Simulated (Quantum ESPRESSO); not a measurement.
# Bands by layer and vacuum level of bilayer T-HfS2, part 5 of 5

Wanted: the bands by layer, the work function or ionisation potential, and valence spectra of bilayer T-HfS2.

Quantum ESPRESSO 7.5; DFT, PBEsol, plane waves, ultrasoft GBRV pseudopotentials, scalar-relativistic (the session's first sound run).

So far, gap on the k-mesh (eV): step 2 (relaxing the atoms) 1.24; step 3 (self-consistent run) 1.25; step 6 (with spin–orbit coupling: self-consistent run) 1.17.

### Step 8. With spin–orbit coupling

Level of this step: DFT, PBEsol, plane waves, norm-conserving PseudoDojo pseudopotentials, with spin-orbit coupling (Quantum ESPRESSO).

The bands are solved at chosen points on the fixed potential.

File bands.in:

```
&control
  calculation = 'bands'
  prefix = 'pes'
  outdir = './tmp'
  pseudo_dir = './pp'
  verbosity = 'high'
/
&system
  ibrav = 0
  nat = 6
  ntyp = 2
  ecutwfc = 58.0
  ecutrho = 232.0
  occupations = 'smearing'
  nbnd = 66
  smearing = 'fd'
  degauss = 0.00147
  noncolin = .true.
  lspinorb = .true.
/
&electrons
  conv_thr = 3.6e-08
  mixing_beta = 0.3
  electron_maxstep = 120
  mixing_mode = 'local-TF'
  diago_full_acc = .true.
/
ATOMIC_SPECIES
S 32.0600 S.upf
Hf 178.4900 Hf.upf
CELL_PARAMETERS angstrom
 3.639663910 0.000000000 0.000000000
 -1.819831950 3.152039930 0.000000000
 0.000000000 0.000000000 23.914368010
ATOMIC_POSITIONS crystal
S 0.333333330 0.666666670 0.676103080
Hf 0.000000000 0.000000000 0.616802370
S 0.666666670 0.333333330 0.557486840
S 0.333333330 0.666666670 0.442513160
Hf 0.000000000 0.000000000 0.383197630
S 0.666666670 0.333333330 0.323896920
K_POINTS crystal
61
 0.33333333 0.33333333 0.00000000 1
 0.31666667 0.31666667 0.00000000 1
 0.30000000 0.30000000 0.00000000 1
 0.28333333 0.28333333 0.00000000 1
 0.26666667 0.26666667 0.00000000 1
 0.25000000 0.25000000 0.00000000 1
 ! [... 53 more points ...]
 0.34166667 0.31666667 0.00000000 1
 0.33333333 0.33333333 0.00000000 1
```

The run is started by

```console
$ OMP_NUM_THREADS=1 mpirun -n 4 pw.x -nk 4 -in bands.in > bands.out
```

Log:

```text
[banner, memory and clock lines left out]
Program PWSCF v.7.5 starts

          URL

     Atomic positions and unit cell read from directory:
     ./tmp/pes.save/

     Message from routine setup:
     using ibrav=0 with symmetry is DISCOURAGED, use correct ibrav instead

     G-vector sticks info

     bravais-lattice index     =            0
     lattice parameter (alat)  =       6.8780  a.u.
     unit-cell volume          =    1851.4351 (a.u.)^3
     number of atoms/cell      =            6
     number of atomic types    =            2
     number of electrons       =        48.00
     number of Kohn-Sham states=           66
     kinetic-energy cutoff     =      58.0000  Ry
     charge density cutoff     =     232.0000  Ry
     Exchange-correlation= PBESOL
                           (   1   4  10   8   0   0   0)
     Non magnetic calculation with spin-orbit

     celldm(1)=   6.877968  celldm(2)=   0.000000  celldm(3)=   0.000000
     celldm(4)=   0.000000  celldm(5)=   0.000000  celldm(6)=   0.000000

     crystal axes: (cart. coord. in units of alat)
               a(1) = (   1.000000   0.000000   0.000000 )
               a(2) = (  -0.500000   0.866025   0.000000 )
               a(3) = (   0.000000   0.000000   6.570488 )

     reciprocal axes: (cart. coord. in units 2 pi/alat)
               b(1) = (  1.000000  0.577351 -0.000000 )
               b(2) = (  0.000000  1.154701  0.000000 )
               b(3) = (  0.000000 -0.000000  0.152196 )

     PseudoPot. # 1 for S  read from file:
     ./pp/S.upf
     Pseudo is Norm-conserving + core correction, Zval =  6.0
     Generated using ONCVPSP code by D. R. Hamann
     Using radial grid of 1146 points, 10 beta functions with:
                l(1) =   0
                l(2) =   0
                l(3) =   1
                l(4) =   1
                l(5) =   1
                l(6) =   1
                l(7) =   2
                l(8) =   2
                l(9) =   2
               l(10) =   2

     PseudoPot. # 2 for Hf read from file:
     ./pp/Hf.upf
     Pseudo is Norm-conserving + core correction, Zval = 12.0
     Generated using ONCVPSP code by D. R. Hamann
     Using radial grid of 1696 points, 14 beta functions with:
                l(1) =   0
                l(2) =   0
                l(3) =   1
                l(4) =   1
                l(5) =   1
                l(6) =   1
                l(7) =   2
                l(8) =   2
                l(9) =   2
               l(10) =   2
               l(11) =   3
               l(12) =   3
               l(13) =   3
               l(14) =   3

     atomic species   valence    mass     pseudopotential
     S                 6.00    32.06000     S ( 1.00)
     Hf               12.00   178.49000     Hf( 1.00)

     12 Sym. Ops., with inversion, found

                                    s                        frac. trans.

      isym =  1     identity

 cryst.   s( 1) = (     1          0          0      )
                  (     0          1          0      )
                  (     0          0          1      )

 cart.    s( 1) = (  1.0000000 -0.0000000  0.0000000 )
                  (  0.0000000  1.0000000  0.0000000 )
                  (  0.0000000  0.0000000  1.0000000 )

      isym =  2     180 deg rotation - cart. axis [1,0,0]

 cryst.   s( 2) = (     1          0          0      )
                  (    -1         -1          0      )
                  (     0          0         -1      )

 cart.    s( 2) = (  1.0000000 -0.0000000  0.0000000 )
                  (  0.0000000 -1.0000000  0.0000000 )
                  (  0.0000000  0.0000000 -1.0000000 )

      isym =  3     120 deg rotation - cryst. axis [0,0,1]

 cryst.   s( 3) = (     0          1          0      )
                  (    -1         -1          0      )
                  (     0          0          1      )

 cart.    s( 3) = ( -0.5000000 -0.8660258  0.0000000 )
                  (  0.8660250 -0.5000000  0.0000000 )
                  (  0.0000000  0.0000000  1.0000000 )

      isym =  4     120 deg rotation - cryst. axis [0,0,-1]

 cryst.   s( 4) = (    -1         -1          0      )
                  (     1          0          0      )
                  (     0          0          1      )

 cart.    s( 4) = ( -0.5000000  0.8660258  0.0000000 )
                  ( -0.8660250 -0.5000000  0.0000000 )
                  (  0.0000000  0.0000000  1.0000000 )

      isym =  5     180 deg rotation - cryst. axis [0,1,0]

 cryst.   s( 5) = (    -1         -1          0      )
[...]
cart.    s( 5) = ( -0.5000000 -0.8660258  0.0000000 )
[...]
isym =  6     180 deg rotation - cryst. axis [1,1,0]

 cryst.   s( 6) = (     0          1          0      )
[...]
cart.    s( 6) = ( -0.5000000  0.8660258  0.0000000 )
[...]
isym =  7     inversion

 cryst.   s( 7) = (    -1          0          0      )
[...]
cart.    s( 7) = ( -1.0000000  0.0000000  0.0000000 )
[...]
isym =  8     inv. 180 deg rotation - cart. axis [1,0,0]

 cryst.   s( 8) = (    -1          0          0      )
[...]
cart.    s( 8) = ( -1.0000000  0.0000000  0.0000000 )
[...]
isym =  9     inv. 120 deg rotation - cryst. axis [0,0,1]

 cryst.   s( 9) = (     0         -1          0      )
[...]
cart.    s( 9) = (  0.5000000  0.8660258  0.0000000 )
[...]
isym = 10     inv. 120 deg rotation - cryst. axis [0,0,-1]

 cryst.   s(10) = (     1          1          0      )
[...]
cart.    s(10) = (  0.5000000 -0.8660258  0.0000000 )
[...]
isym = 11     inv. 180 deg rotation - cryst. axis [0,1,0]

 cryst.   s(11) = (     1          1          0      )
                  (     0         -1          0      )
                  (     0          0          1      )

 cart.    s(11) = (  0.5000000  0.8660258  0.0000000 )
                  (  0.8660250 -0.5000000  0.0000000 )
                  (  0.0000000  0.0000000  1.0000000 )

      isym = 12     inv. 180 deg rotation - cryst. axis [1,1,0]

 cryst.   s(12) = (     0         -1          0      )
                  (    -1          0          0      )
                  (     0          0          1      )

 cart.    s(12) = (  0.5000000 -0.8660258  0.0000000 )
                  ( -0.8660250 -0.5000000  0.0000000 )
                  (  0.0000000  0.0000000  1.0000000 )

   Cartesian axes

     site n.     atom                  positions (alat units)
         1        S      tau(   1) = (  -0.0000000   0.5773500   4.4423272  )
[...]
k(    3) = (   0.3000000   0.5196155   0.0000000), wk =   0.0163934
        k(    4) = (   0.2833333   0.4907480   0.0000000), wk =   0.0163934
        k(    5) = (   0.2666667   0.4618804   0.0000000), wk =   0.0163934
        k(    6) = (   0.2500000   0.4330129   0.0000000), wk =   0.0163934
        k(    7) = (   0.2333333   0.4041454   0.0000000), wk =   0.0163934
        k(    8) = (   0.2166667   0.3752779   0.0000000), wk =   0.0163934
        k(    9) = (   0.2000000   0.3464103   0.0000000), wk =   0.0163934
        k(   10) = (   0.1833333   0.3175428   0.0000000), wk =   0.0163934
        k(   11) = (   0.1666667   0.2886753   0.0000000), wk =   0.0163934
        k(   12) = (   0.1500000   0.2598077   0.0000000), wk =   0.0163934
        k(   13) = (   0.1333333   0.2309402   0.0000000), wk =   0.0163934
        k(   14) = (   0.1166667   0.2020727   0.0000000), wk =   0.0163934
        k(   15) = (   0.1000000   0.1732052   0.0000000), wk =   0.0163934
        k(   16) = (   0.0833333   0.1443376   0.0000000), wk =   0.0163934
[...]
cryst. coord.
[...]
k(   54) = (   0.3916667   0.2166667   0.0000000), wk =   0.0163934
        k(   55) = (   0.3833333   0.2333333   0.0000000), wk =   0.0163934
        k(   56) = (   0.3750000   0.2500000   0.0000000), wk =   0.0163934
        k(   57) = (   0.3666667   0.2666667   0.0000000), wk =   0.0163934
        k(   58) = (   0.3583333   0.2833333   0.0000000), wk =   0.0163934
        k(   59) = (   0.3500000   0.3000000   0.0000000), wk =   0.0163934
        k(   60) = (   0.3416667   0.3166667   0.0000000), wk =   0.0163934
        k(   61) = (   0.3333333   0.3333333   0.0000000), wk =   0.0163934

     Dense  grid:   110451 G-vectors     FFT dimensions: (  36,  36, 225)

     Dynamical RAM for                 wfc:      27.82 MB

     Dynamical RAM for     wfc (w. buffer):      27.82 MB

     Dynamical RAM for           str. fact:       3.37 MB

     Dynamical RAM for           local pot:       0.00 MB

     Dynamical RAM for          nlocal pot:      54.79 MB

     Dynamical RAM for                qrad:      17.13 MB

     Dynamical RAM for          rho,v,vnew:      46.92 MB

     Dynamical RAM for           G-vectors:       7.16 MB

     Dynamical RAM for          h,s,v(r/c):       0.80 MB

     Dynamical RAM for          <psi|beta>:       0.52 MB

     Dynamical RAM for                 psi:      55.63 MB

     Dynamical RAM for                hpsi:      55.63 MB

     Dynamical RAM for      wfcinit/wfcrot:      41.82 MB

     The potential is recalculated from file :
     ./tmp/pes.save/charge-density

     Starting wfcs are   72 randomized atomic wfcs

     Band Structure Calculation
     Davidson diagonalization with overlap

     Computing kpt #:     1  of    16 on this pool

     Computing kpt #:     2  of    16 on this pool

     Computing kpt #:     3  of    16 on this pool

     Computing kpt #:     4  of    16 on this pool

     Computing kpt #:     5  of    16 on this pool

     Computing kpt #:     6  of    16 on this pool

     Computing kpt #:     7  of    16 on this pool

     Computing kpt #:     8  of    16 on this pool

     Computing kpt #:     9  of    16 on this pool

     Computing kpt #:    10  of    16 on this pool

     Computing kpt #:    11  of    16 on this pool

     Computing kpt #:    12  of    16 on this pool

     Computing kpt #:    13  of    16 on this pool

     Computing kpt #:    14  of    16 on this pool

     Computing kpt #:    15  of    16 on this pool

     Computing kpt #:    16  of    16 on this pool

     ethr =  7.50E-11,  avg # of iterations = 77.7

     End of band structure calculation

          k = 0.3333 0.5774 0.0000 ( 13806 PWs)   bands (ev):

   -61.4899 -61.4899 -61.4899 -61.4899 -35.8506 -35.8506 -35.8505 -35.8505
   -28.1814 -28.1814 -28.1813 -28.1813 -28.1183 -28.1183 -28.1182 -28.1182
   -11.2993 -11.2993 -11.2370 -11.2370 -11.2022 -11.2022 -11.1390 -11.1390
    -3.7904  -3.7904  -3.6037  -3.6037  -3.5272  -3.5272  -3.4149  -3.4149
    -3.3675  -3.3675  -3.1931  -3.1931  -1.8394  -1.8394  -1.7887  -1.7887
    -1.7620  -1.7620  -1.5206  -1.5206  -1.5182  -1.5182  -1.3739  -1.3739
     2.7809   2.7809   2.9308   2.9308   3.6145   3.6145   3.8048   3.8048
     3.8441   3.8441   4.0486   4.0486   6.0061   6.0061   6.1113   6.1113
     6.3953   6.3953

          k = 0.3167 0.5485 0.0000 ( 13786 PWs)   bands (ev):

   -61.4899 -61.4899 -61.4899 -61.4899 -35.8504 -35.8504 -35.8504 -35.8504
   -28.1816 -28.1816 -28.1815 -28.1815 -28.1173 -28.1173 -28.1171 -28.1171
   -11.3076 -11.3076 -11.2477 -11.2477 -11.1954 -11.1954 -11.1407 -11.1407
    -3.8331  -3.8331  -3.7058  -3.7058  -3.5161  -3.5161  -3.3608  -3.3608
    -3.2768  -3.2768  -3.1529  -3.1529  -1.8711  -1.8711  -1.8184  -1.8184
    -1.7691  -1.7691  -1.5185  -1.5185  -1.4751  -1.4751  -1.3535  -1.3535
     2.7796   2.7796   2.9099   2.9099   3.5756   3.5756   3.7809   3.7809
     3.9060   3.9060   4.0618   4.0618   5.9075   5.9075   6.1880   6.1880
     6.2700   6.2700

          k = 0.3000 0.5196 0.0000 ( 13804 PWs)   bands (ev):

[...]
6.4524   6.4524

          k = 0.2833 0.4907 0.0000 ( 13792 PWs)   bands (ev):

[...]
6.6672   6.6672

          k = 0.2667 0.4619 0.0000 ( 13814 PWs)   bands (ev):

[...]
6.8692   6.8692

          k = 0.2500 0.4330 0.0000 ( 13818 PWs)   bands (ev):

[...]
6.8809   6.8809

          k = 0.2333 0.4041 0.0000 ( 13810 PWs)   bands (ev):

[...]
6.7147   6.7147

          k = 0.2167 0.3753 0.0000 ( 13768 PWs)   bands (ev):

[...]
6.4868   6.4868

          k = 0.2000 0.3464 0.0000 ( 13774 PWs)   bands (ev):

[...]
6.2282   6.2282

          k = 0.1833 0.3175 0.0000 ( 13790 PWs)   bands (ev):

[...]
5.9665   5.9665

          k = 0.1667 0.2887 0.0000 ( 13791 PWs)   bands (ev):

[...]
5.7281   5.7281

          k = 0.1500 0.2598 0.0000 ( 13803 PWs)   bands (ev):

[...]
5.5489   5.5489

          k = 0.1333 0.2309 0.0000 ( 13843 PWs)   bands (ev):

[...]
5.4996   5.4996

          k = 0.1167 0.2021 0.0000 ( 13861 PWs)   bands (ev):

[...]
5.5358   5.5358

          k = 0.1000 0.1732 0.0000 ( 13879 PWs)   bands (ev):

[...]
5.5975   5.5975

          k = 0.0833 0.1443 0.0000 ( 13861 PWs)   bands (ev):

[...]
5.6676   5.6676

[...]
6.4950   6.4950

          k = 0.4417 0.3897 0.0000 ( 13808 PWs)   bands (ev):

[...]
6.5610   6.5610

          k = 0.4333 0.4041 0.0000 ( 13798 PWs)   bands (ev):

[...]
6.6150   6.6150

          k = 0.4250 0.4186 0.0000 ( 13802 PWs)   bands (ev):

[...]
6.6484   6.6484

          k = 0.4167 0.4330 0.0000 ( 13784 PWs)   bands (ev):

[...]
6.6599   6.6599

          k = 0.4083 0.4474 0.0000 ( 13794 PWs)   bands (ev):

[...]
6.6516   6.6516

          k = 0.4000 0.4619 0.0000 ( 13818 PWs)   bands (ev):

[...]
6.6261   6.6261

          k = 0.3917 0.4763 0.0000 ( 13818 PWs)   bands (ev):

[...]
2.5175   2.5175   2.5946   2.5946   3.7742   3.7742   3.7892   3.7892
     4.0882   4.0882   4.1178   4.1178   5.8397   5.8397   5.8616   5.8616
     6.5857   6.5857

          k = 0.3833 0.4907 0.0000 ( 13830 PWs)   bands (ev):

   -61.4900 -61.4900 -61.4900 -61.4900 -35.8496 -35.8496 -35.8495 -35.8495
   -28.1857 -28.1857 -28.1856 -28.1856 -28.1086 -28.1086 -28.1085 -28.1085
   -11.3797 -11.3797 -11.3247 -11.3247 -11.1497 -11.1497 -11.1134 -11.1134
    -4.1049  -4.1049  -4.0869  -4.0869  -3.4189  -3.4189  -3.2394  -3.2394
    -2.8299  -2.8299  -2.7719  -2.7719  -2.0175  -2.0175  -1.9119  -1.9119
    -1.8300  -1.8300  -1.5886  -1.5886  -1.2927  -1.2927  -1.2016  -1.2016
[... further rows ...]
```

Run time: 16 min. Hardware: 4 MPI ranks of Arm Neoverse V1, shared host.

Numbers from this step:

```yaml
gap_on_the_path: 1.171 eV
least_direct_gap_on_the_path: 1.881 eV
valence_top_on_path: 0 eV
```

The electronic bands at the labelled points (eV, zero at the valence-band maximum; v1 is the highest filled band, c1 the lowest empty one):

```
point     v4     v3     v2     v1    c1    c2    c3    c4
    K  -1.78  -1.78  -1.64  -1.64  2.52  2.52  2.67  2.67
    Γ  -0.12  -0.12   0.00   0.00  1.88  1.88  1.91  1.91
    M  -1.18  -1.18  -0.91  -0.91  1.17  1.17  1.21  1.21
    K  -1.78  -1.78  -1.64  -1.64  2.52  2.52  2.67  2.67
```

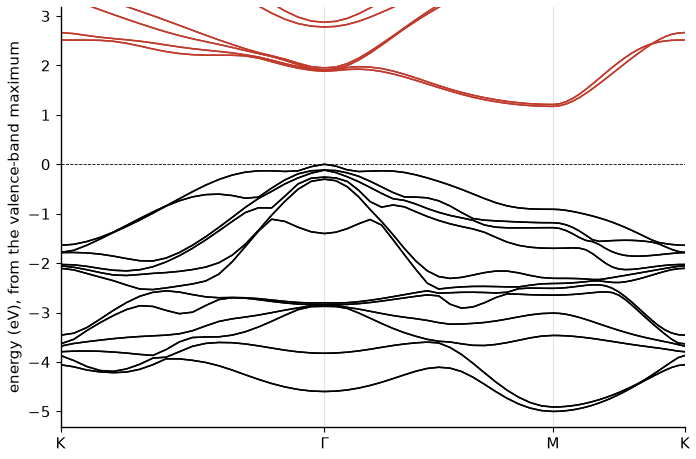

Electronic bands along the path; lines of filled and empty bands in two colours.

On this path the gap is indirect, 1.17 eV, with the valence top at Γ and the conduction bottom at M. The least direct gap is 1.88 eV.

### Step 9. Outcome

```yaml
ionisation_potential: 6.41 eV
electron_affinity_kohn_sham: 5.16 eV
```

**Reading.** The valence top of bilayer T-HfS2 lies 6.41 eV below the vacuum and the lowest empty level 5.16 eV without spin–orbit coupling (6.31 and 5.14 eV with it). The gap on the path is indirect, from Γ to M; with spin–orbit coupling it is indirect, from Γ to M, 1.17 eV. The structure comes from a computed Materials Project entry, not from a measurement. The in-plane lattice is the parent's, not this functional's own, and band edges are sensitive to such strain. The affinity uses the Kohn–Sham gap, which is too small, so the true affinity is lower and the true ionisation potential usually higher.

[Logs are printed without paths, hosts, clocks, repeated set-up lines and the standing remarks that a program may print on its own settings, such as how far it seeks lower states.]

[Hosts, paths, dates, database ids (printed as entryN), source tags and the programs' standing remarks are cut or masked in the printed files.]

[Maps of the electrostatic potential energy from the unnamed code leave out the sawtooth potential of an applied field or a dipole correction, so their vacuum need not be flat; work functions include it.]
